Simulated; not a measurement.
## MnH2O2: single-point calculation

The run: single-point calculation of MnH2O2 (P3m1, 5 atoms in the cell). Method and program: DFT PBE, scalar-relativistic, plane waves, PAW, spin-polarised.

The structure derives from a Materials Project entry. It belongs to a series of runs on one base structure; here: as before, with the keys of group mixing set back to the reference's. Figures and captions count atoms from 1; the log counts them from 0 in places.

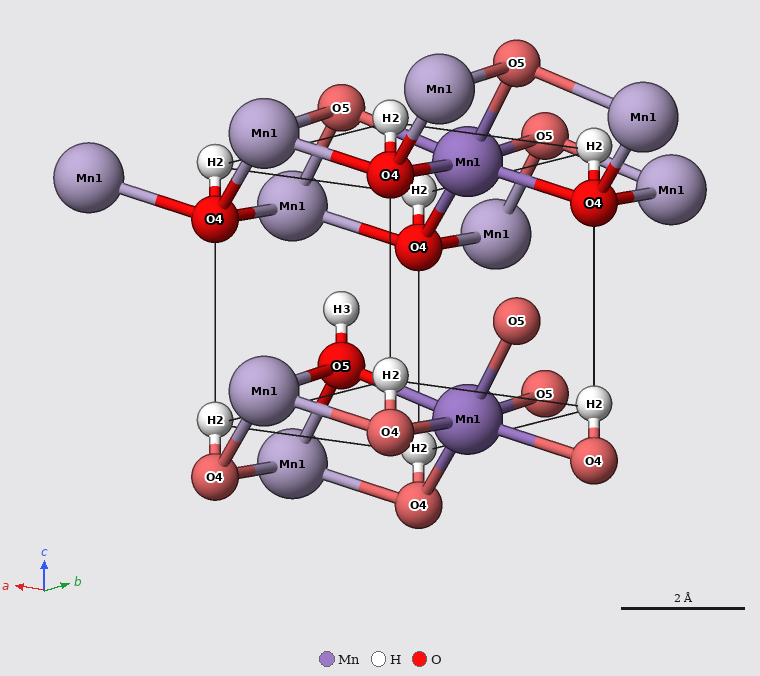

Fig. 1: The input geometry (ball-and-stick view of the cell of the calculation, seen at an oblique angle; neighbours outside the cell are drawn fainter; atoms are numbered from 1 in the order of the input).

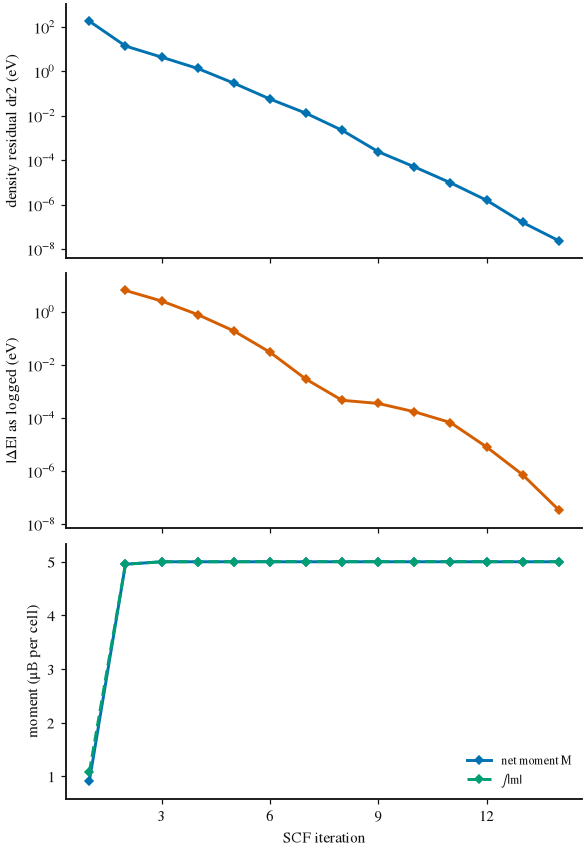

Fig. 2: Convergence of the self-consistent field: density residual dr2, size of the energy change and magnetic moment against the SCF iteration. The residual falls at every step. The net moment goes from 0.9 to 5.0 μB per cell.

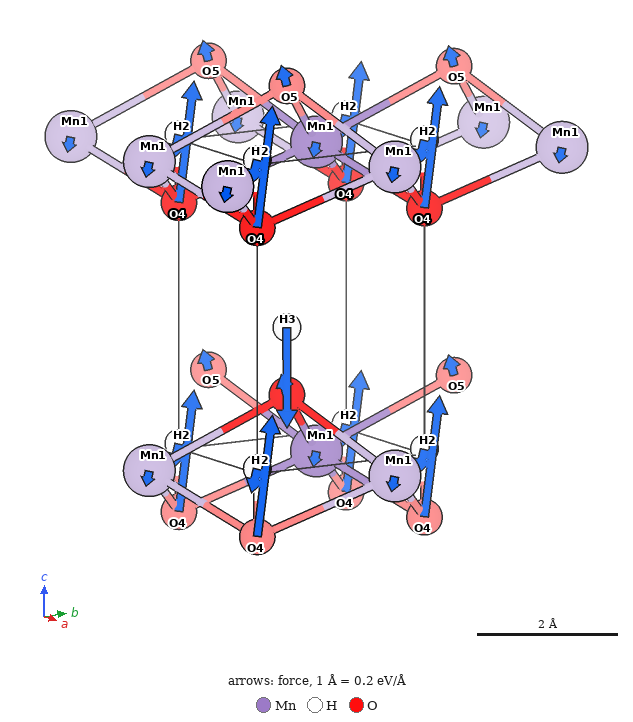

Fig. 3: Forces on the atoms as blue arrows (ball-and-stick view of the cell of the calculation, seen slightly off an axis; neighbours outside the cell are drawn fainter; atoms are numbered from 1 in the order of the input). The largest act on O4 (0.36 eV/Å); H3 (0.30 eV/Å). 

The input and output of the run follow.

The input
```yaml
crystal:
  lattice:
    - [3.6067629179, 0.0, 0.0]
    - [-1.803381459, 3.1235483124, 0.0]
    - [0.0, 0.0, 4.467537]
  atoms:
    - { symbol: Mn, position: [0.3333333333, 0.6666666667, 0.977243], spin: 4.5 }
    - { symbol: H, position: [0.0, 0.0, 0.017037] }
    - { symbol: H, position: [0.6666666667, 0.3333333333, 0.425462] }
    - { symbol: O, position: [0.0, 0.0, 0.795794] }
    - { symbol: O, position: [0.6666666667, 0.3333333333, 0.206939] }
basis:
  ecutwfc: "10 Ha"
kpoints:
  mp_grid: { grid: [2, 5, 1] }
hamiltonian:
  xc: pbe
scf:
  occupations: { method: gaussian, width: 0.1 }
  lower_state_search: "off"
  max_iter: 91
output:
  forces: true
  stress: true
  eigenvalues: true
  populations: true
magnetization:
  spin_polarized: true
```

Launch command:
```bash
dft run input.yaml --threads 1 --pin off --max-ram 1331MiB --backend cpu --events-out ev --progress --plain --runs-dir out
```

What the program printed
```
Warning: basis.ecutwfc = 272.11386245988 eV is below the records' recommended 420 eV, and the density's cutoff is lower with it unless basis.ecutrho_ratio is high enough to keep the records' density cutoff: compare with a run at a higher cutoff
Warning: crystal.symmetry: narrowed to the stabiliser of the k-point mesh — unitary ops 6 → 1; excluded 5 operations that carry a point of the 2×5×1 mesh (shift [0, 0, 0]) off the mesh (the run samples exactly the mesh kpoints.mp_grid names, as under crystal.symmetry.detect: false, and its converged state has the mesh's symmetry, not the crystal's; ε∞, the Born charges and the force constants of a linear response (`dielectric:` by the response, `phonons.method: dfpt`) are averaged over those of the crystal's operations that the state keeps within a tolerance, where `mesh_tensors`, `unaveraged_element` or `gamma_mean_max_change_ev_ang2` stands beside them; a row that `dielectric.field_direction` solves alone is averaged likewise, with nothing beside; a Γ-centred mesh of equal divisions is mapped onto itself by every operation and keeps the whole group, as does a half-shifted one under kpoints.further_shifts: images)
Engine: dft, x86_64-unknown-linux-gnu
Pseudopotentials: kind: paw
Pseudopotential: Mn, paw, valence charge 15, recommended cutoff 420 eV (normal), Mn.paw
Pseudopotential: H, paw, valence charge 1, recommended cutoff 420 eV (normal), H.paw
Pseudopotential: O, paw, valence charge 6, recommended cutoff 420 eV (normal), O.paw
Functional definition: PBE
  parameter kappa = 0.804
  parameter beta = 0.06672455060314922
  exchange = pbe_x(kappa = kappa, mu = beta*pi^2/3)
  correlation = pbe_c(beta = beta)
Crystal: 5 atoms, lattice volume = 50.331 Å³
Basis set: ecut = 272.11386245988 eV, 517 PW (Γ), exchange–correlation on 40×40×50 points (8 copies of the dense FFT grid, shifted against one another)
Bands: 22, of which v1, the nominal top of the filled ones, is band 15 counted from 1 (14 counted from 0)
Symmetry: 1 space group operations
k-points: 6 of 10 (time reversal used)
Non-local potential: Mn, projectors of the file, l = 0: 3, l = 1: 2, l = 2: 3, l = 3: 1
Non-local potential: H, projectors of the file, l = 0: 2, l = 1: 1
Non-local potential: O, projectors of the file, l = 0: 2, l = 1: 2, l = 2: 1
PAW form: soft (Blöchl's): semilocal exchange-correlation on the pseudo side does not see the compensation charge
PAW one-centre angular grid: Mn, 590 points (default); XC on 64 Gauss nodes
PAW one-centre angular grid: H, 110 points (default); XC on 64 Gauss nodes
PAW one-centre angular grid: O, 110 points (default); XC on 64 Gauss nodes
Initial density: superposition of atomic densities (chi_scale 0.1, normalization cell, long waves kept (reshape's long-wave potential 0.07 eV rms))
Starting moments: Σ|m| = 4.5 μB on 1 of 5 sites
Initial wavefunctions: pseudopotential atomic-orbital guess
Functional: x = pbe(κ = 0.804, μ = 0.2195149727645171), c = pbe(β = 0.06672455060314922)
SCF iter   1: F=—  HF=-5072.141282 eV  |F-HF|=—  |Δ(HF+E_count)|=         —  Δρ=4.42e-1 (↑1.58e-1 ↓4.42e-1)  dr2=1.80e2  dr2_m=1.27e1  M=0.910 μB ∫|m|=1.079 μB  β_m=0.30  ethr=3.10e-3  ⟨swp⟩=5.2  Hψ=1056  notcnv=0
preconditioner: auto → Kerker (q_TF=auto, 2.489 Å⁻¹)  [metal: Δε(μ)=0.031 eV  Ē_g=12.994 eV  σ=0.100 eV  W_gap=0.17  n_scr=20 (ndim 8)  ℏωp=24.0 eV  f_vac=0.016  D(μ)=5.44/eV (n_scr^D=72)]
spin=Collinear: Kerker preconditioning applied to the charge; magnetization (m = ρ↑ − ρ↓) channel mixes plain (no charge-response kernel on spin).
SCF iter   2: F=—  HF=-5065.814923 eV  |F-HF|=—  |Δ(HF+E_count)|=    6.33e0  Δρ=9.57e-2 (↑9.50e-2 ↓9.57e-2)  dr2=1.37e1  dr2_m=1.24e-1  M=4.954 μB ∫|m|=4.954 μB  β_m=0.30  ethr=3.10e-3  ⟨swp⟩=4.0  Hψ=739  notcnv=0  defer=28
SCF iter   3: F=—  HF=-5063.289898 eV  |F-HF|=—  |Δ(HF+E_count)|=    2.53e0  Δρ=6.13e-2 (↑4.79e-2 ↓6.13e-2)  dr2=4.34e0  dr2_m=2.50e-1  M=5.000 μB ∫|m|=5.000 μB  β_m=0.30  ethr=3.10e-3  ⟨swp⟩=2.8  Hψ=607  notcnv=0  defer=19
Mixer restart at iter 3: flushing history
spin-set hold released at iteration 3 (the charge has settled, or the pull on large starting moments outlasts its swing): the magnetisation degrees of freedom join the quasi-Newton model from the next iteration; the mixer history was flushed
SCF iter   4: F=—  HF=-5062.510337 eV  |F-HF|=—  |Δ(HF+E_count)|=   7.80e-1  Δρ=3.65e-2 (↑2.91e-2 ↓3.65e-2)  dr2=1.34e0  dr2_m=2.01e-1  M=5.000 μB ∫|m|=5.000 μB  β_m=0.46  ethr=3.10e-3  ⟨swp⟩=2.8  Hψ=580  notcnv=0  defer=20
SCF iter   5: F=—  HF=-5062.321501 eV  |F-HF|=—  |Δ(HF+E_count)|=   1.89e-1  Δρ=1.37e-2 (↑1.37e-2 ↓1.31e-2)  dr2=2.92e-1  dr2_m=3.29e-2  M=5.000 μB ∫|m|=5.001 μB  β_m=0.69  ethr=3.10e-3  ⟨swp⟩=2.3  Hψ=478  notcnv=0  defer=21
SCF iter   6: F=—  HF=-5062.291622 eV  |F-HF|=—  |Δ(HF+E_count)|=   2.99e-2  Δρ=3.39e-3 (↑3.39e-3 ↓3.29e-3)  dr2=5.65e-2  dr2_m=2.52e-4  M=5.000 μB ∫|m|=5.002 μB  β_m=0.85  ethr=1.01e-3  ⟨swp⟩=2.4  Hψ=374  notcnv=0  defer=21
SCF iter   7: F=—  HF=-5062.294489 eV  |F-HF|=—  |Δ(HF+E_count)|=   2.87e-3  Δρ=2.70e-3 (↑2.52e-3 ↓2.70e-3)  dr2=1.29e-2  dr2_m=4.83e-4  M=5.000 μB ∫|m|=5.002 μB  β_m=0.80  ethr=1.95e-4  ⟨swp⟩=2.1  Hψ=445  notcnv=0  defer=20
SCF iter   8: F=—  HF=-5062.294948 eV  |F-HF|=—  |Δ(HF+E_count)|=   4.59e-4  Δρ=9.92e-4 (↑8.68e-4 ↓9.92e-4)  dr2=2.20e-3  dr2_m=1.68e-5  M=5.000 μB ∫|m|=5.002 μB  β_m=0.84  ethr=4.43e-5  ⟨swp⟩=2.0  Hψ=393  notcnv=0  defer=20
SCF iter   9: F=—  HF=-5062.295297 eV  |F-HF|=—  |Δ(HF+E_count)|=   3.50e-4  Δρ=3.49e-4 (↑3.16e-4 ↓3.49e-4)  dr2=2.39e-4  dr2_m=4.77e-6  M=5.000 μB ∫|m|=5.002 μB  β_m=0.92  ethr=7.60e-6  ⟨swp⟩=2.0  Hψ=351  notcnv=0  defer=20
SCF iter  10: F=—  HF=-5062.295467 eV  |F-HF|=—  |Δ(HF+E_count)|=   1.70e-4  Δρ=2.01e-4 (↑2.01e-4 ↓1.33e-4)  dr2=4.98e-5  dr2_m=1.18e-6  M=5.000 μB ∫|m|=5.002 μB  β_m=0.90  ethr=8.24e-7  ⟨swp⟩=2.0  Hψ=348  notcnv=0  defer=20
SCF iter  11: F=—  HF=-5062.295534 eV  |F-HF|=—  |Δ(HF+E_count)|=   6.66e-5  Δρ=6.83e-5 (↑6.83e-5 ↓5.70e-5)  dr2=9.55e-6  dr2_m=2.93e-7  M=5.000 μB ∫|m|=5.002 μB  β_m=0.95  ethr=1.72e-7  ⟨swp⟩=2.0  Hψ=381  notcnv=0  defer=20
SCF iter  12: F=—  HF=-5062.295542 eV  |F-HF|=—  |Δ(HF+E_count)|=   8.03e-6  Δρ=2.72e-5 (↑2.72e-5 ↓2.15e-5)  dr2=1.56e-6  dr2_m=2.46e-8  M=5.000 μB ∫|m|=5.002 μB  β_m=0.98  ethr=3.29e-8  ⟨swp⟩=2.2  Hψ=340  notcnv=0  defer=20
SCF iter  13: F=—  HF=-5062.295542 eV  |F-HF|=—  |Δ(HF+E_count)|=   7.19e-7  Δρ=6.15e-6 (↑5.27e-6 ↓6.15e-6)  dr2=1.56e-7  dr2_m=6.66e-10  M=5.000 μB ∫|m|=5.002 μB  β_m=0.99  ethr=5.37e-9  ⟨swp⟩=2.2  Hψ=352  notcnv=0  defer=20
SCF iter  14: F=-5062.295542 eV  HF=-5062.295542 eV  |F-HF|=7.06e-10  |Δ(HF+E_count)|=   3.39e-8  Δρ=2.89e-6 (↑2.89e-6 ↓2.69e-6)  dr2=2.35e-8  dr2_m=2.24e-10  M=5.000 μB ∫|m|=5.002 μB  ethr=3.45e-10  ⟨swp⟩=9.2  Hψ=1180  notcnv=0
SCF 1 converged in 14 iterations: F = -5062.295542 eV  dr2 = 2.35e-8
  greatest PAW one-centre occupation: 1.006 electrons in one spin orbital (limit 2), on the Mn atom at site 0 (counted from 0), in its partial waves of l = 1
SCF converged after 14 iterations
Magnetization: 5.0000 μB (17.0000 up, 12.0000 down)
Absolute magnetization: 5.0019 μB (∫|ρ↑−ρ↓|, with the PAW one-centre terms)
Spin contamination: 0.0049 ħ² per cell (⟨S²⟩ above its minimum at these occupations)
Per-site moments (μB) at R_I (Å): [(4.101095014383521, 0.8621005646753154), (0.0008915075859370998, 0.40771965650253755), (0.0027300316045207698, 0.40270707998853755), (0.051382211877198936, 0.40771965650253755), (0.04166488025727546, 0.40270707998853755)]
Free energy (F): -5062.295542 eV
Harris-Foulkes:  -5062.295542 eV  (|F-HF|=7.06e-10)
Internal energy: -5062.295542 eV  (E = F + TS)
E sigma→0 (E₀):  -5062.295542 eV
Fermi energy:    5.948330 eV
--- Per-component energies (eV) ---
  E_band       = -430.076996
  E_kinetic    = 687.533558
  E_local      = -3641.894125  (includes V_loc(G=0)·N_el)
  E_nonlocal   = 348.985375
  E_hartree    = 1460.946719
  E_xc         = -278.067658
  E_vxc        = -355.162614  (∫ρ·V_xc dr)
  E_paw        = -1627.396749  (= ΣΔE_a)
  E_vpaw       = -391.458139  (= ΣTr[D̂ρ^β])
  E_aug_tail   = 0.023101  (compensation charges beyond the density's cutoff)
  E_ewald      = -2012.425763
  E_smearing   = -0.000000  (= −TS)
  E_closure    = 0.000000  (closes the sum)
  Σ components = -5062.295542   (vs F -5062.295542, Δ=0.00e0)
--- Forces (eV/Å), atoms counted from 1 ---
  atom   1  Mn     0.00129364    -0.01102766    -0.04731040
  atom   2  H      0.00192716    -0.01903903    -0.07328677
  atom   3  H     -0.00002812     0.00043453    -0.29515326
  atom   4  O     -0.00226353     0.04713169     0.35321458
  atom   5  O     -0.00092982    -0.01749917     0.06231438
  max |Σ_I F_I| component: 2.21e-4 eV/Å
--- Stress (GPa, compression-positive) ---
       -2.704277      -0.049297      -0.015959
       -0.049297      -3.658403      -0.438937
       -0.015959      -0.438936      -0.569825
  P = ⅓ Tr σ = -2.3108 GPa (-23.108 kbar)
--- Band table (eV; the first three rows and the last of 12) ---
  k-point 0 ↑: bands = ["-75.9439", "-44.7452", "-44.6274", "-44.6122", "-15.0902", "-13.7298", "-2.4667", "-0.0965", "0.3149", "0.3187", "2.7922", "2.7984", "3.1639", "3.1705", "3.3534", "5.5029", "5.5073", "6.3836", "10.4707", "15.1251", "16.4103", "16.4153"]
  k-point 1 ↑: bands = ["-75.9436", "-44.7417", "-44.6276", "-44.6120", "-14.9535", "-13.7949", "-2.2662", "-0.6468", "0.5284", "0.9673", "1.7131", "2.2790", "3.1944", "3.4630", "3.4792", "4.9706", "5.3974", "7.7368", "11.3079", "13.6148", "15.6250", "16.8699"]
  k-point 2 ↑: bands = ["-75.9432", "-44.7383", "-44.6319", "-44.6107", "-14.6989", "-13.9253", "-1.8014", "-1.1884", "0.5228", "1.0355", "1.7214", "1.7682", "3.1733", "3.3779", "3.4490", "4.1448", "5.3831", "9.8861", "11.7887", "12.5371", "14.8827", "15.9768"]
  k-point 5 ↓: bands = ["-70.9812", "-39.8958", "-39.7523", "-39.7426", "-14.4551", "-13.7883", "-1.4441", "-0.9681", "0.8226", "1.5949", "2.0667", "2.6586", "7.2812", "7.4537", "7.7594", "8.1984", "8.7083", "11.0091", "12.5590", "13.4470", "16.1017", "17.0402"]
--- Löwdin populations: 5 sites ---
  site symbol       q [e]    m [muB]
     0     Mn     13.7225     4.6993
     1      H      0.6916     0.0015
     2      H      0.6194     0.0023
     3      O      6.8823     0.1530
     4      O      6.9084     0.1218
  spilling = 0.006059 (of n_electrons = 29.000000)
```

File populations.tsv
```
# site	symbol	l	j	q_up	q_dn
# orbitals = lowdin
# n_electrons = 29.000000
# spilling = 0.006059
0	Mn	0_3S	-	0.999757	0.999778
0	Mn	0_4S	-	0.243259	0.186839
0	Mn	1_3P	-	2.998752	2.998530
0	Mn	2_3D	-	4.969126	0.326496
1	H	0_1S	-	0.346567	0.345041
2	H	0_1S	-	0.310887	0.308563
3	O	0_2S	-	0.896346	0.883055
3	O	1_2P	-	2.621297	2.481593
4	O	0_2S	-	0.883584	0.865096
4	O	1_2P	-	2.631493	2.528218
```

Results in brief

```tsv
quantity	value
outcome	converged
space group (tolerance 0.01 Å)	P3m1 (156)
electrons treated	29
free energy	−5062.2955 eV
Fermi energy	5.948 eV
gap on the k-point mesh	0.88 eV
net moment of the cell	5.00 μB
integrated absolute moment	5.00 μB
pressure	−2.31 GPa
largest force (length of the vector)	0.356 eV/Å
hardware	1 thread of an x86-64 CPU, shared host
wall time	4.1 s
peak memory	0.29 GiB
```

Notes

The k-point mesh is coarse (a preliminary or cheap run), so energies and forces are approximate. The program warns: the cutoff is below the recommended one; the k-point mesh lowers the symmetry that the run can use. Semilocal DFT without U tends to delocalise the d electrons of such compounds and to underestimate the gap.
